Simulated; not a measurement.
Run report: LiBe30, geometry relaxation (part 1 of 3)

LiBe30 (defect cell, 31 atoms in the cell), computed with DFT PBE, scalar-relativistic, plane waves, PAW, no spin polarisation.

The structure derives from a Materials Project entry. It belongs to a series of runs on one base structure; here: Li on a Be site beside a Be vacancy, charge +0, atoms relaxed. Figures and captions count atoms from 1; the log counts them from 0 in places.

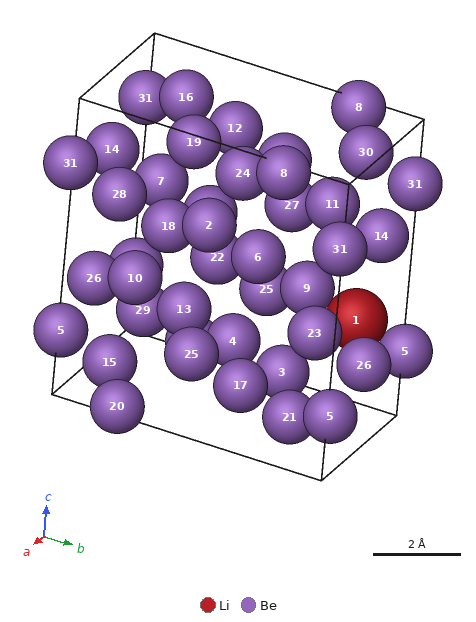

Figure 1. The starting structure (spheres-only view of the cell of the calculation, seen slightly off an axis; atoms are numbered from 1 in the order of the input).

## Summary

| quantity | value |
| --- | --- |
| outcome | converged |
| electrons treated | 63 |
| free energy | −2985.9558 eV |
| Fermi energy | 7.322 eV |
| gap on the k-point mesh | none (metallic) |
| final volume | 253.19 Å³ |
| largest force (length of the vector) at the end | 0.022 eV/Å |
| hardware | 4 threads of Arm Neoverse V1, 24 GiB of memory available, shared host |
| wall time | 2.1 min (CPU time 8.3 min) |
| peak memory | 0.93 GiB |

## Input
```yaml
crystal:
  lattice:
    - [-5.6631533473, -1.9617738657, 3.5608738295]
    - [5.6631533473, 1.9617738657, 3.5608738295]
    - [-1.1326306695, 5.8853215972, -3.5608738295]
  atoms:
    - { symbol: Li, position: [0.2083333333, 0.875, 0.3333333333] }
    - { symbol: Be, position: [0.9583333333, 0.5, 0.7083333333] }
    - { symbol: Be, position: [0.2083333333, 0.625, 0.0833333333] }
    - { symbol: Be, position: [0.4583333333, 0.5, 0.2083333333] }
    - { symbol: Be, position: [0.9583333333, 0.0, 0.2083333333] }
    - { symbol: Be, position: [0.7083333333, 0.625, 0.5833333333] }
    - { symbol: Be, position: [0.2083333333, 0.125, 0.5833333333] }
    - { symbol: Be, position: [0.9583333333, 0.75, 0.9583333333] }
    - { symbol: Be, position: [0.4583333333, 0.75, 0.4583333333] }
    - { symbol: Be, position: [0.9583333333, 0.25, 0.4583333333] }
    - { symbol: Be, position: [0.7083333333, 0.875, 0.8333333333] }
    - { symbol: Be, position: [0.2083333333, 0.375, 0.8333333333] }
    - { symbol: Be, position: [0.7083333333, 0.375, 0.3333333333] }
    - { symbol: Be, position: [0.4583333333, 0.0, 0.7083333333] }
    - { symbol: Be, position: [0.7083333333, 0.125, 0.0833333333] }
    - { symbol: Be, position: [0.4583333333, 0.25, 0.9583333333] }
    - { symbol: Be, position: [0.7916666667, 0.625, 0.1666666667] }
    - { symbol: Be, position: [0.5416666667, 0.25, 0.5416666667] }
    - { symbol: Be, position: [0.7916666667, 0.375, 0.9166666667] }
    - { symbol: Be, position: [0.0416666667, 0.25, 0.0416666667] }
    - { symbol: Be, position: [0.5416666667, 0.75, 0.0416666667] }
    - { symbol: Be, position: [0.2916666667, 0.375, 0.4166666667] }
    - { symbol: Be, position: [0.7916666667, 0.875, 0.4166666667] }
    - { symbol: Be, position: [0.5416666667, 0.5, 0.7916666667] }
    - { symbol: Be, position: [0.0416666667, 0.5, 0.2916666667] }
    - { symbol: Be, position: [0.5416666667, 0.0, 0.2916666667] }
    - { symbol: Be, position: [0.2916666667, 0.625, 0.6666666667] }
    - { symbol: Be, position: [0.7916666667, 0.125, 0.6666666667] }
    - { symbol: Be, position: [0.2916666667, 0.125, 0.1666666667] }
    - { symbol: Be, position: [0.2916666667, 0.875, 0.9166666667] }
    - { symbol: Be, position: [0.0416666667, 0.0, 0.7916666667] }
basis:
  ecutwfc: 420
  xc_grid: 2
kpoints:
  mp_grid: { grid: [4, 4, 4], shift: [0.5, 0.5, 0.5] }
hamiltonian:
  xc: pbe
scf:
  occupations: { method: gaussian, width: 0.1 }
output:
  forces: true
  stress: false
  eigenvalues: true
  write_density: true
  write_potential: true
  elf: true
  volumetric_format: npy
relax:
  adjacent_minimum: "off"
  f_tol: 0.02
  max_steps: 60
```

Command:
```bash
dft run input.yaml --threads 4 --pin off --max-ram 8192MiB --backend cpu --events-out ev --progress --plain --runs-dir out
```

## Log
```
Engine: dft, aarch64-unknown-linux-gnu
Pseudopotentials: kind: paw
Pseudopotential: Li, paw, valence charge 3, recommended cutoff 420 eV (normal), Li.paw
Pseudopotential: Be, paw, valence charge 2, recommended cutoff 420 eV (normal), Be.paw
Functional definition: PBE
  parameter kappa = 0.804
  parameter beta = 0.06672455060314922
  exchange = pbe_x(kappa = kappa, mu = beta*pi^2/3)
  correlation = pbe_c(beta = beta)
Crystal: 31 atoms, lattice volume = 253.188 Å³
Basis set: ecut = 420 eV, 4977 PW (Γ), exchange–correlation on 96×96×96 points (8 copies of the dense FFT grid, shifted against one another)
Bands: 63, of which v1, the nominal top of the filled ones, is band 32 counted from 1 (31 counted from 0)
Symmetry: 1 space group operations
Space group: P1 (ITA 1), of the structure as read, at distance tolerance 6.3e-5 Å
k-points: 32 of 64 (time reversal used)
Non-local potential: Li, projectors of the file, l = 0: 3, l = 1: 2, l = 2: 1
Non-local potential: Be, projectors of the file, l = 0: 2, l = 1: 2, l = 2: 1
PAW form: soft (Blöchl's): semilocal exchange-correlation on the pseudo side does not see the compensation charge
PAW one-centre angular grid: Li, 110 points (default); XC on 64 Gauss nodes
PAW one-centre angular grid: Be, 110 points (default); XC on 64 Gauss nodes
Initial density: superposition of atomic densities (neutral atoms: chi_scale 0, normalization atom), corrected by the library's trained network
Initial wavefunctions: pseudopotential atomic-orbital guess
Functional: x = pbe(κ = 0.804, μ = 0.2195149727645171), c = pbe(β = 0.06672455060314922)
SCF iter   1: F=—  HF=-2985.739202 eV  |F-HF|=—  |Δ(HF+E_count)|=         —  Δρ=2.45e-3  dr2=4.33e-2  ethr=1.77e-3  ⟨swp⟩=7.4  Hψ=12121  notcnv=0  defer=383
preconditioner: auto → Kerker (q_TF=auto, 2.164 Å⁻¹)  [metal: Δε(μ)=0.021 eV  Ē_g=9.210 eV  σ=0.100 eV  W_gap=0.12  n_scr=46 (ndim 8)  ℏωp=18.2 eV  f_vac=0.000  D(μ)=4.25/eV (n_scr^D=16)]
SCF iter   2: F=—  HF=-2985.735234 eV  |F-HF|=—  |Δ(HF+E_count)|=   3.97e-3  Δρ=1.43e-3  dr2=1.40e-2  ethr=6.87e-5  ⟨swp⟩=1.3  Hψ=2408  notcnv=0  defer=416
SCF iter   3: F=—  HF=-2985.731979 eV  |F-HF|=—  |Δ(HF+E_count)|=   3.26e-3  Δρ=1.43e-4  dr2=8.65e-5  ethr=2.22e-5  ⟨swp⟩=2.3  Hψ=1899  notcnv=0  defer=416
SCF iter   4: F=—  HF=-2985.732337 eV  |F-HF|=—  |Δ(HF+E_count)|=   3.59e-4  Δρ=3.04e-5  dr2=4.31e-6  ethr=1.59e-8  ⟨swp⟩=18.1  Hψ=18239  notcnv=0
iter 5 did not close the SCF: its close was put off for the readings that it lacked (scf_convergence_deferred on its scf_iter line)
SCF iter   5: F=-2985.732337 eV  HF=-2985.732337 eV  |F-HF|=1.59e-8  |Δ(HF+E_count)|=   6.74e-7  Δρ=7.56e-6  dr2=2.47e-7  ethr=6.85e-9  ⟨swp⟩=2.8  Hψ=2283  notcnv=0
SCF iter   6: F=-2985.732337 eV  HF=-2985.732337 eV  |F-HF|=1.82e-9  |Δ(HF+E_count)|=   2.44e-8  Δρ=1.58e-6  dr2=1.32e-8  ethr=3.92e-10  ⟨swp⟩=7.0  Hψ=9512  notcnv=0
SCF 1 converged in 6 iterations: F = -2985.732337 eV  dr2 = 1.32e-8
  greatest PAW one-centre occupation: 1.000 electrons in one spin orbital (limit 2), on the Li atom at site 0 (counted from 0), in its partial waves of l = 0
relax step   1: F+E_penalty+E_count = -2985.73233677 eV  Δ(F+E_penalty+E_count) = +0.000e0 eV  max|allowed force component| = 4.851e-1 eV/Å  Δτ_max = 0.0000 Å  (6 SCF iters, dr2 threshold 1.00e-5 eV, accepted)
Initial density: handed on by an earlier stage of this run
Initial wavefunctions: those handed on with the density
iter 1 solved again at ethr=1.55e-4 eV; its pass at ethr=3.10e-3 eV (dr2=9.79e-2 eV) is discarded
SCF iter   1: F=—  HF=-2985.907176 eV  |F-HF|=—  |Δ(HF+E_count)|=         —  Δρ=3.07e-3  dr2=9.40e-2  ethr=1.55e-4  ⟨swp⟩=1.0  Hψ=5975  notcnv=0  defer=748
preconditioner: auto → Kerker (q_TF=auto, 2.164 Å⁻¹)  [metal: Δε(μ)=0.029 eV  Ē_g=9.224 eV  σ=0.100 eV  W_gap=0.16  n_scr=46 (ndim 8)  ℏωp=18.2 eV  f_vac=0.000  D(μ)=3.99/eV (n_scr^D=16)]
SCF iter   2: F=—  HF=-2985.891411 eV  |F-HF|=—  |Δ(HF+E_count)|=   1.58e-2  Δρ=1.77e-3  dr2=3.09e-2  ethr=1.49e-4  ⟨swp⟩=1.0  Hψ=1284  notcnv=0  defer=748
SCF iter   3: F=—  HF=-2985.883327 eV  |F-HF|=—  |Δ(HF+E_count)|=   8.08e-3  Δρ=1.60e-4  dr2=1.37e-4  ethr=4.91e-5  ⟨swp⟩=2.0  Hψ=1849  notcnv=0  defer=748
SCF iter   4: F=—  HF=-2985.883597 eV  |F-HF|=—  |Δ(HF+E_count)|=   2.70e-4  Δρ=3.77e-5  dr2=6.12e-6  ethr=2.17e-7  ⟨swp⟩=2.1  Hψ=2502  notcnv=0  defer=748
SCF iter   5: F=-2985.883595 eV  HF=-2985.883595 eV  |F-HF|=3.22e-8  |Δ(HF+E_count)|=   1.33e-6  Δρ=5.16e-6  dr2=8.61e-8  ethr=9.71e-9  ⟨swp⟩=15.8  Hψ=15765  notcnv=0
SCF 2 converged in 5 iterations: F = -2985.883595 eV  dr2 = 8.61e-8
relax step   2: F+E_penalty+E_count = -2985.88359540 eV  Δ(F+E_penalty+E_count) = -1.513e-1 eV  max|allowed force component| = 2.419e-1 eV/Å  Δτ_max = 0.0470 Å  (5 SCF iters, dr2 threshold 1.47e-5 eV, accepted)
iter 1 solved again at ethr=3.37e-4 eV; its pass at ethr=3.10e-3 eV (dr2=2.12e-1 eV) is discarded
SCF iter   1: F=—  HF=-2986.002578 eV  |F-HF|=—  |Δ(HF+E_count)|=         —  Δρ=5.44e-3  dr2=2.14e-1  ethr=3.37e-4  ⟨swp⟩=1.0  Hψ=8016  notcnv=0  defer=748
preconditioner: auto → Kerker (q_TF=auto, 2.164 Å⁻¹)  [metal: Δε(μ)=0.038 eV  Ē_g=9.223 eV  σ=0.100 eV  W_gap=0.21  n_scr=46 (ndim 8)  ℏωp=18.2 eV  f_vac=0.000  D(μ)=3.15/eV (n_scr^D=14)]
SCF iter   2: F=—  HF=-2985.961602 eV  |F-HF|=—  |Δ(HF+E_count)|=   4.10e-2  Δρ=3.16e-3  dr2=7.08e-2  ethr=3.37e-4  ⟨swp⟩=1.0  Hψ=1280  notcnv=0  defer=748
SCF iter   3: F=—  HF=-2985.940591 eV  |F-HF|=—  |Δ(HF+E_count)|=   2.10e-2  Δρ=2.73e-4  dr2=3.27e-4  ethr=1.12e-4  ⟨swp⟩=2.1  Hψ=1947  notcnv=0  defer=748
SCF iter   4: F=—  HF=-2985.940651 eV  |F-HF|=—  |Δ(HF+E_count)|=   6.04e-5  Δρ=5.45e-5  dr2=1.24e-5  ethr=5.19e-7  ⟨swp⟩=2.2  Hψ=2752  notcnv=0  defer=748
SCF iter   5: F=-2985.940649 eV  HF=-2985.940649 eV  |F-HF|=1.27e-7  |Δ(HF+E_count)|=   2.42e-6  Δρ=9.85e-6  dr2=3.83e-7  ethr=5.80e-9  ⟨swp⟩=15.4  Hψ=14905  notcnv=0
SCF 3 converged in 5 iterations: F = -2985.940649 eV  dr2 = 3.83e-7
  Residual-converged pass: ⟨swp⟩=1.0  Hψ=2144  notcnv=0  max |occ|·‖R‖ = 7.0e-9 eV (tolerance 1.0e-8 eV)  dr2=3.83e-7  dr2_onsite=2.67e-9  max |Δocc| = 3.7e-11
relax step   3: F+E_penalty+E_count = -2985.94064870 eV  Δ(F+E_penalty+E_count) = -5.705e-2 eV  max|allowed force component| = 1.394e-1 eV/Å  Δτ_max = 0.1559 Å  (5 SCF iters, dr2 threshold 3.66e-6 eV, accepted)
SCF iter   1: F=—  HF=-2985.964314 eV  |F-HF|=—  |Δ(HF+E_count)|=         —  Δρ=2.51e-3  dr2=4.02e-2  ethr=6.49e-4  ⟨swp⟩=3.0  Hψ=4024  notcnv=0  defer=757
preconditioner: auto → Kerker (q_TF=auto, 2.164 Å⁻¹)  [metal: Δε(μ)=0.025 eV  Ē_g=9.228 eV  σ=0.100 eV  W_gap=0.14  n_scr=46 (ndim 8)  ℏωp=18.2 eV  f_vac=0.000  D(μ)=4.03/eV (n_scr^D=16)]
SCF iter   2: F=—  HF=-2985.955318 eV  |F-HF|=—  |Δ(HF+E_count)|=   9.00e-3  Δρ=1.48e-3  dr2=1.31e-2  ethr=6.38e-5  ⟨swp⟩=1.0  Hψ=2340  notcnv=0  defer=753
SCF iter   3: F=—  HF=-2985.951174 eV  |F-HF|=—  |Δ(HF+E_count)|=   4.14e-3  Δρ=1.09e-4  dr2=5.48e-5  ethr=2.09e-5  ⟨swp⟩=2.4  Hψ=2026  notcnv=0  defer=753
SCF iter   4: F=—  HF=-2985.951309 eV  |F-HF|=—  |Δ(HF+E_count)|=   1.36e-4  Δρ=3.16e-5  dr2=3.85e-6  ethr=7.67e-9  ⟨swp⟩=16.7  Hψ=18280  notcnv=0
SCF iter   5: F=-2985.951309 eV  HF=-2985.951309 eV  |F-HF|=2.91e-8  |Δ(HF+E_count)|=   6.33e-7  Δρ=5.56e-6  dr2=1.40e-7  ethr=6.12e-9  ⟨swp⟩=6.3  Hψ=9550  notcnv=0
SCF 4 converged in 5 iterations: F = -2985.951309 eV  dr2 = 1.40e-7
relax step   4: F+E_penalty+E_count = -2985.95130878 eV  Δ(F+E_penalty+E_count) = -1.066e-2 eV  max|allowed force component| = 7.249e-2 eV/Å  Δτ_max = 0.0518 Å  (5 SCF iters, dr2 threshold 4.83e-6 eV, accepted)
SCF iter   1: F=—  HF=-2985.957041 eV  |F-HF|=—  |Δ(HF+E_count)|=         —  Δρ=8.74e-4  dr2=4.72e-3  ethr=8.25e-5  ⟨swp⟩=2.0  Hψ=3823  notcnv=0  defer=753
preconditioner: auto → Kerker (q_TF=auto, 2.164 Å⁻¹)  [metal: Δε(μ)=0.011 eV  Ē_g=9.221 eV  σ=0.100 eV  W_gap=0.06  n_scr=46 (ndim 8)  ℏωp=18.2 eV  f_vac=0.000  D(μ)=3.76/eV (n_scr^D=16)]
SCF iter   2: F=—  HF=-2985.956109 eV  |F-HF|=—  |Δ(HF+E_count)|=   9.31e-4  Δρ=5.15e-4  dr2=1.58e-3  ethr=7.49e-6  ⟨swp⟩=1.0  Hψ=2336  notcnv=0  defer=753
SCF iter   3: F=—  HF=-2985.955620 eV  |F-HF|=—  |Δ(HF+E_count)|=   4.89e-4  Δρ=3.63e-5  dr2=4.40e-6  ethr=2.50e-6  ⟨swp⟩=2.3  Hψ=2012  notcnv=0  defer=753
SCF iter   4: F=—  HF=-2985.955778 eV  |F-HF|=—  |Δ(HF+E_count)|=   1.58e-4  Δρ=6.96e-6  dr2=1.88e-7  ethr=2.26e-9  ⟨swp⟩=14.9  Hψ=14678  notcnv=0
SCF iter   5: F=-2985.955778 eV  HF=-2985.955778 eV  |F-HF|=2.70e-9  |Δ(HF+E_count)|=   2.45e-8  Δρ=1.56e-6  dr2=1.22e-8  ethr=2.98e-10  ⟨swp⟩=5.9  Hψ=8487  notcnv=0
SCF 5 converged in 5 iterations: F = -2985.955778 eV  dr2 = 1.22e-8
relax step   5: F+E_penalty+E_count = -2985.95577760 eV  Δ(F+E_penalty+E_count) = -4.469e-3 eV  max|allowed force component| = 1.923e-2 eV/Å  Δτ_max = 0.0157 Å  (5 SCF iters, dr2 threshold 1.42e-6 eV, accepted)
iter 1 solved again at ethr=2.04e-11 eV; its pass at ethr=3.10e-3 eV (dr2=1.29e-8 eV) is discarded
SCF iter   1: F=—  HF=-2985.955592 eV  |F-HF|=—  |Δ(HF+E_count)|=         —  Δρ=1.74e-6  dr2=1.29e-8  ethr=2.04e-11  ⟨swp⟩=1.0  Hψ=4928  notcnv=0
preconditioner: auto → Kerker (q_TF=auto, 2.164 Å⁻¹)  [metal: Δε(μ)=0.010 eV  Ē_g=9.220 eV  σ=0.100 eV  W_gap=0.06  n_scr=46 (ndim 8)  ℏωp=18.2 eV  f_vac=0.000  D(μ)=3.81/eV (n_scr^D=16)]
SCF iter   2: F=—  HF=-2985.955778 eV  |F-HF|=—  |Δ(HF+E_count)|=   1.86e-4  Δρ=1.16e-6  dr2=6.67e-9  ethr=2.04e-11  ⟨swp⟩=7.0  Hψ=7985  notcnv=0
SCF iter   3: F=-2985.955778 eV  HF=-2985.955778 eV  |F-HF|=1.93e-10  |Δ(HF+E_count)|=  7.73e-11  Δρ=4.79e-7  dr2=1.17e-9  ethr=1.06e-11  ⟨swp⟩=5.0  Hψ=7371  notcnv=0
SCF 6 converged in 3 iterations: F = -2985.955778 eV  dr2 = 1.17e-9
relax step   6: F+E_penalty+E_count = -2985.95577761 eV  Δ(F+E_penalty+E_count) = -2.230e-9 eV  max|allowed force component| = 1.925e-2 eV/Å  Δτ_max = 0.0000 Å  (3 SCF iters, accepted)
```

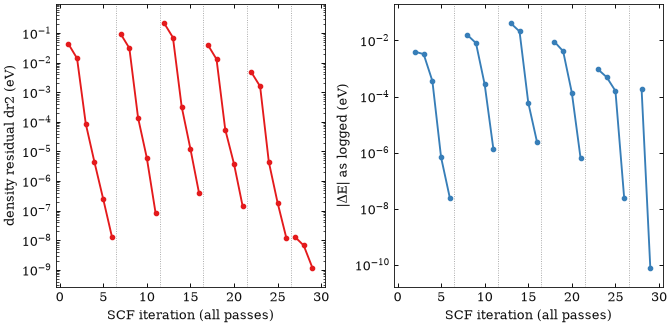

Figure 2. Convergence of the self-consistent field: density residual dr2 and size of the energy change against the SCF iteration. The dotted lines part the SCF passes of the relaxation: geometry steps, rejected trials and re-solves on a re-selected basis. The 6 passes take 3 to 6 iterations each, 29 in all.
